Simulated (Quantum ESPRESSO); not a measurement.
# BaMn2P2: parallel and opposed starts, part 2 of 2

A self-consistent run ends on one state, which hangs on the start. Several orders of BaMn2P2 are started in Quantum ESPRESSO and their energies compared.

Quantum ESPRESSO 7.5; PBE; plane waves with GBRV 1.5 PBE potentials, no spin-orbit coupling.

So far: Starting point; Run 1, typed as ferro ++.

## (3) Run 2 (antiferro +−)

File pw.in:

```
&CONTROL
  calculation = 'scf'
  prefix = 'pwscf'
  outdir = './tmp'
  pseudo_dir = './pseudo'
  disk_io = 'nowf'
  tprnfor = .true.
  tstress = .true.
/
&SYSTEM
  ibrav = 0
  celldm(1) = 8
  nat = 5
  ntyp = 4
  ecutwfc = 40
  ecutrho = 280
  nbnd = 34
  occupations = 'smearing'
  smearing = 'fd'
  degauss = 0.00367493
  nspin = 2
  starting_magnetization(1) = 0
  starting_magnetization(2) = 0.2333
  starting_magnetization(3) = -0.2333
  starting_magnetization(4) = 0
/
&ELECTRONS
  conv_thr = 1d-08
  electron_maxstep = 150
  mixing_beta = 0.3
/
ATOMIC_SPECIES
Ba    137.3270 ba_pbe_v1.uspp.F.UPF
Mn1    54.9380 mn_pbe_v1.5.uspp.F.UPF
Mn2    54.9380 mn_pbe_v1.5.uspp.F.UPF
P      30.9738 p_pbe_v1.5.uspp.F.UPF
CELL_PARAMETERS alat
  -0.4768015228196    0.4768015228196    1.5426070571086
   0.4768015228196   -0.4768015228196    1.5426070571086
   0.4768015228196    0.4768015228196   -1.5426070571086
ATOMIC_POSITIONS crystal
Ba      0.0000000000    0.0000000000    0.0000000000
Mn1     0.7500000000    0.2500000000    0.5000000000
Mn2     0.2500000000    0.7500000000    0.5000000000
P       0.3570000000    0.3570000000    0.0000000000
P       0.6430000000    0.6430000000    0.0000000000
K_POINTS automatic
16 16 16 0 0 0
```

Run with:

```bash
OMP_NUM_THREADS=1 mpirun -n 8 pw.x -nk 8 -in pw.in > pw.out
```

The program printed:

```text
[banner, memory and clock lines left out]
Program PWSCF v.7.5 starts

     Message from routine setup:
     using ibrav=0 with symmetry is DISCOURAGED, use correct ibrav instead

     bravais-lattice index     =            0
     lattice parameter (alat)  =       8.0000  a.u.
     unit-cell volume          =     718.2250 (a.u.)^3
     number of atoms/cell      =            5
     number of atomic types    =            4
     number of electrons       =        50.00
     number of Kohn-Sham states=           34
     kinetic-energy cutoff     =      40.0000  Ry
     charge density cutoff     =     280.0000  Ry
     scf convergence threshold =      1.0E-08
     mixing beta               =       0.3000
     number of iterations used =            8  plain     mixing
     Exchange-correlation=  SLA  PW   PBX  PBC
                           (   1   4   3   4   0   0   0)

     celldm(1)=   8.000000  celldm(2)=   0.000000  celldm(3)=   0.000000
     celldm(4)=   0.000000  celldm(5)=   0.000000  celldm(6)=   0.000000

     crystal axes: (cart. coord. in units of alat)
               a(1) = (  -0.476802   0.476802   1.542607 )
               a(2) = (   0.476802  -0.476802   1.542607 )
               a(3) = (   0.476802   0.476802  -1.542607 )

     reciprocal axes: (cart. coord. in units 2 pi/alat)
               b(1) = (  0.000000  1.048654  0.324127 )
               b(2) = (  1.048654  0.000000  0.324127 )
               b(3) = (  1.048654  1.048654  0.000000 )

     PseudoPot. # 1 for Ba read from file:
     ba_pbe_v1.uspp.F.UPF
     Pseudo is Ultrasoft + core correction, Zval = 10.0

     PseudoPot. # 2 for Mn read from file:
     mn_pbe_v1.5.uspp.F.UPF
     Pseudo is Ultrasoft + core correction, Zval = 15.0

     PseudoPot. # 3 for Mn read from file:
     mn_pbe_v1.5.uspp.F.UPF
     Pseudo is Ultrasoft + core correction, Zval = 15.0

     PseudoPot. # 4 for P  read from file:
     p_pbe_v1.5.uspp.F.UPF
     Pseudo is Ultrasoft + core correction, Zval =  5.0

     atomic species   valence    mass     pseudopotential
     Ba               10.00   137.32700     Ba( 1.00)
     Mn1              15.00    54.93800     Mn( 1.00)
     Mn2              15.00    54.93800     Mn( 1.00)
     P                 5.00    30.97380     P ( 1.00)

     Starting magnetic structure
     atomic species   magnetization
     Ba              0.000
     Mn1             0.233
     Mn2            -0.233
     P               0.000

      8 Sym. Ops. (no inversion) found

   Cartesian axes

     site n.     atom                  positions (alat units)
         1        Ba     tau(   1) = (   0.0000000   0.0000000   0.0000000  )
         2        Mn1    tau(   2) = (   0.0000000   0.4768015   0.7713035  )
         3        Mn2    tau(   3) = (   0.4768015   0.0000000   0.7713035  )
         4        P      tau(   4) = (  -0.0000000   0.0000000   1.1014214  )
         5        P      tau(   5) = (  -0.0000000  -0.0000000   1.9837927  )

     number of k points=   349  Fermi-Dirac smearing, width (Ry)=  0.0037

     Number of k-points >= 100: set verbosity='high' to print them.

     Dense  grid:    56809 G-vectors     FFT dimensions: (  72,  72,  72)

     Smooth grid:    24581 G-vectors     FFT dimensions: (  60,  60,  60)

     Check: negative core charge=   -0.000025
     Generating pointlists ...
     new r_m :   0.3324 (alat units)  2.6592 (a.u.) for type    1
     new r_m :   0.2392 (alat units)  1.9138 (a.u.) for type    2
     new r_m :   0.2392 (alat units)  1.9138 (a.u.) for type    3
     new r_m :   0.2392 (alat units)  1.9138 (a.u.) for type    4

     Initial potential from superposition of free atoms

     starting charge      48.9845, renormalised to      50.0000

     negative rho (up, down):  4.828E-02 4.828E-02
     Starting wfcs are   47 randomized atomic wfcs

     Self-consistent Calculation

     iteration #  1     ecut=    40.00 Ry     beta= 0.30
     Davidson diagonalization with overlap
     ethr =  1.00E-02,  avg # of iterations =  2.4

     negative rho (up, down):  4.652E-02 4.652E-02

     total energy              =    -523.61321492 Ry
     estimated scf accuracy    <       1.56056667 Ry

     total magnetization       =     0.00 Bohr mag/cell
     absolute magnetization    =     6.81 Bohr mag/cell

     iteration #  2     ecut=    40.00 Ry     beta= 0.30
     Davidson diagonalization with overlap
     ethr =  3.12E-03,  avg # of iterations =  2.3

     negative rho (up, down):  4.610E-02 4.610E-02

     total energy              =    -523.72947157 Ry
     estimated scf accuracy    <       2.05246427 Ry

     total magnetization       =    -0.00 Bohr mag/cell
     absolute magnetization    =     5.93 Bohr mag/cell

     [... further iterations left out ...]

     iteration # 14     ecut=    40.00 Ry     beta= 0.30
     Davidson diagonalization with overlap
     ethr =  2.37E-10,  avg # of iterations =  3.4

     negative rho (up, down):  4.334E-02 4.334E-02

     total energy              =    -524.01786792 Ry
     estimated scf accuracy    <       0.00000005 Ry

     total magnetization       =     0.00 Bohr mag/cell
     absolute magnetization    =     7.59 Bohr mag/cell

     iteration # 15     ecut=    40.00 Ry     beta= 0.30
     Davidson diagonalization with overlap
     ethr =  9.12E-11,  avg # of iterations =  2.8

     negative rho (up, down):  4.334E-02 4.334E-02

     Magnetic moment per site  (integrated on atomic sphere of radius R)
     atom   1 (R=0.332)  charge=  7.8848  magn= -0.0000
     atom   2 (R=0.239)  charge= 13.1016  magn=  3.3219
     atom   3 (R=0.239)  charge= 13.1016  magn= -3.3219
     atom   4 (R=0.239)  charge=  3.0937  magn= -0.0000
     atom   5 (R=0.239)  charge=  3.0937  magn= -0.0000

     End of self-consistent calculation

     Number of k-points >= 100: set verbosity='high' to print the bands.

     the Fermi energy is    10.4364 ev

!    total energy              =    -524.01786793 Ry
     estimated scf accuracy    <          8.6E-09 Ry
     smearing contrib. (-TS)   =      -0.00015751 Ry
     internal energy E=F+TS    =    -524.01771042 Ry

     The total energy is F=E-TS. E is the sum of the following terms:
     one-electron contribution =    -369.18874010 Ry
     hartree contribution      =     203.19120939 Ry
     xc contribution           =     -92.92532542 Ry
     ewald contribution        =    -265.09485429 Ry

     total magnetization       =     0.00 Bohr mag/cell
     absolute magnetization    =     7.59 Bohr mag/cell

     convergence has been achieved in  15 iterations

     negative rho (up, down):  4.334E-02 4.334E-02

     Forces acting on atoms (cartesian axes, Ry/au):

     atom    1 type  1   force =     0.00000000    0.00000000   -0.00000000
     atom    2 type  2   force =     0.00000000    0.00000000   -0.00000000
     atom    3 type  3   force =     0.00000000    0.00000000    0.00000000
     atom    4 type  4   force =     0.00000000    0.00000000   -0.02846612
     atom    5 type  4   force =    -0.00000000   -0.00000000    0.02846612

     Total force =     0.040257     Total SCF correction =     0.000112

     Computing stress (Cartesian axis) and pressure

     negative rho (up, down):  4.334E-02 4.334E-02
          total   stress  (Ry/bohr**3)                   (kbar)     P=      -34.58
  -0.00024342  -0.00000000   0.00000000          -35.81       -0.00        0.00
   0.00000000  -0.00024342   0.00000000            0.00      -35.81        0.00
  -0.00000000  -0.00000000  -0.00021832           -0.00       -0.00      -32.12
```

It took 21 min on 8 MPI ranks of Arm Neoverse N1, shared host; peak memory 2.7 GiB; 2.8 h of CPU time.

Spin moment in the atom's sphere by atom:

| atom | spin moment in the atom's sphere (μB) |
| --- | --- |
| Ba1 | 0.00 |
| Mn2 | 3.32 |
| Mn3 | -3.32 |
| P4 | 0.00 |
| P5 | 0.00 |

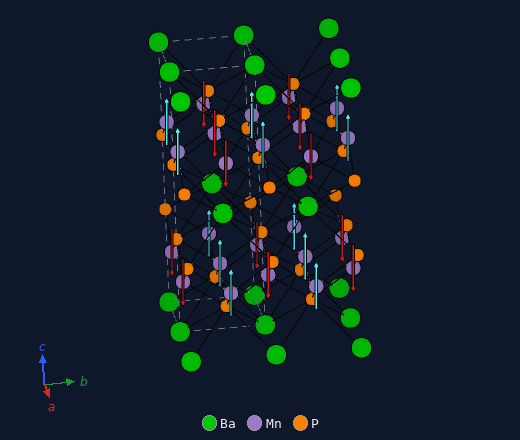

Spin moment in the atom's sphere as arrows, the longest 3.32 μB. Up and down stand for the sign. Arrows give size and sign along the axis of quantisation, drawn up and down the page. The two directions have two colours. 2×2×1 conventional cells are drawn. Some periodic images of atoms are drawn too.

This step gave:

- smearing term TS: 0.002143 eV
- pressure: -3.458 GPa
- magnetization: 0 μB
- absolute magnetization: 7.591 μB
- final state: antiferromagnetic

## (4) Run 3 (no spin polarisation)

pw.in, as its differences from that of step 3:

```diff
@@ -13,3 +13,3 @@
   nat = 5
-  ntyp = 4
+  ntyp = 3
   ecutwfc = 40
@@ -20,7 +20,2 @@
   degauss = 0.00367493
-  nspin = 2
-  starting_magnetization(1) = 0
-  starting_magnetization(2) = 0.2333
-  starting_magnetization(3) = -0.2333
-  starting_magnetization(4) = 0
 /
@@ -33,4 +28,3 @@
 Ba    137.3270 ba_pbe_v1.uspp.F.UPF
-Mn1    54.9380 mn_pbe_v1.5.uspp.F.UPF
-Mn2    54.9380 mn_pbe_v1.5.uspp.F.UPF
+Mn     54.9380 mn_pbe_v1.5.uspp.F.UPF
 P      30.9738 p_pbe_v1.5.uspp.F.UPF
@@ -42,4 +36,4 @@
 Ba      0.0000000000    0.0000000000    0.0000000000
-Mn1     0.7500000000    0.2500000000    0.5000000000
-Mn2     0.2500000000    0.7500000000    0.5000000000
+Mn      0.7500000000    0.2500000000    0.5000000000
+Mn      0.2500000000    0.7500000000    0.5000000000
 P       0.3570000000    0.3570000000    0.0000000000
```

The program printed:

```text
     [... lines left out ...]
Program PWSCF v.7.5 starts
     [... lines left out ...]
     number of atoms/cell      =            5
     [... lines left out ...]
     number of electrons       =        50.00
     number of Kohn-Sham states=           34
     kinetic-energy cutoff     =      40.0000  Ry
     charge density cutoff     =     280.0000  Ry
     scf convergence threshold =      1.0E-08
     [... lines left out ...]
     16 Sym. Ops., with inversion, found
     [... lines left out ...]
     number of k points=   349  Fermi-Dirac smearing, width (Ry)=  0.0037
     [... lines left out ...]
     iteration # 13     ecut=    40.00 Ry     beta= 0.30
     [... lines left out ...]
     the Fermi energy is    10.0610 ev
!    total energy              =    -523.90426818 Ry
     estimated scf accuracy    <          3.1E-09 Ry
     smearing contrib. (-TS)   =      -0.00527922 Ry
     [... lines left out ...]
     convergence has been achieved in  13 iterations
     [... lines left out ...]
     Total force =     0.137761     Total SCF correction =     0.000010
     [... lines left out ...]
          total   stress  (Ry/bohr**3)                   (kbar)     P=     -147.45
     [... lines left out ...]
```

Wall time 9.5 min (8 MPI ranks); peak memory 1.6 GiB; 76 min of CPU time.

Numbers from this step:

| Quantity | Value |
| --- | --- |
| smearing term TS | 0.07183 eV |
| pressure | -14.74 GPa |
| final state | non-magnetic (no spin polarisation) |

## (5) Ranking

An order is kept where moments of 0.15 μB or more survive with the typed signs; meshes match where a doubled cell samples the same k points as the first cell.

Orders:

| start | final state | typed order kept | energy over the lowest (meV a seeded atom) | largest site moment (μB) | net moment (μB a cell of the first run) | mesh matched | CPU time (s) |
| --- | --- | --- | --- | --- | --- | --- | --- |
| ferro ++ | ferromagnetic | yes | 382.6 | 2.755 | 5.683 | yes | 12326 |
| antiferro +- | antiferromagnetic | yes | 0 | 3.322 | 0 | yes | 10008 |
| no spin polarisation | non-magnetic | - | 772.8 | 0 | 0 | yes | 4573 |

## (6) Results

| Property | Result |
| --- | --- |
| lowest state found | antiferromagnetic (from antiferro +-) |
| largest site moment | 3.32 μB |
| next state with moments | ferromagnetic, 383 meV a seeded atom higher |
| state without moments | 773 meV a seeded atom higher |

In words: This is the lowest of 3 collinear or spinless starts, no proof of the ground state. A computed site moment is spin alone and hangs on the region that is counted: the program's spheres do not touch and miss the tail of the moment. Measured moments hold any orbital part as well, and belong to the order of the sample, which need not be the order of this run.

Comparison with the measured values:

```
        quantity  measured   in the sphere
moment (Mn) (μB)       4.2  3.32 (-20.9 %)
```

Measured values from arxiv:0907.4094 (2009).

**Verdict.** The moment is off by -20.9 %. No cell relaxation is part of this session.

[Logs and program files are shortened in this print: banners, set-up blocks, solver, clock and traceback lines can be left out without a mark of their own.]

[Logs are printed without paths, hosts, clocks, repeated set-up lines and the standing remarks that a program may print on its own settings, such as how far it seeks lower states.]

[Hosts, paths, dates, database ids (printed as entryN), source tags and the programs' standing remarks are cut or masked in the printed files.]

[Where a cell is said to come from a database of computed structures, the database is the Materials Project.]
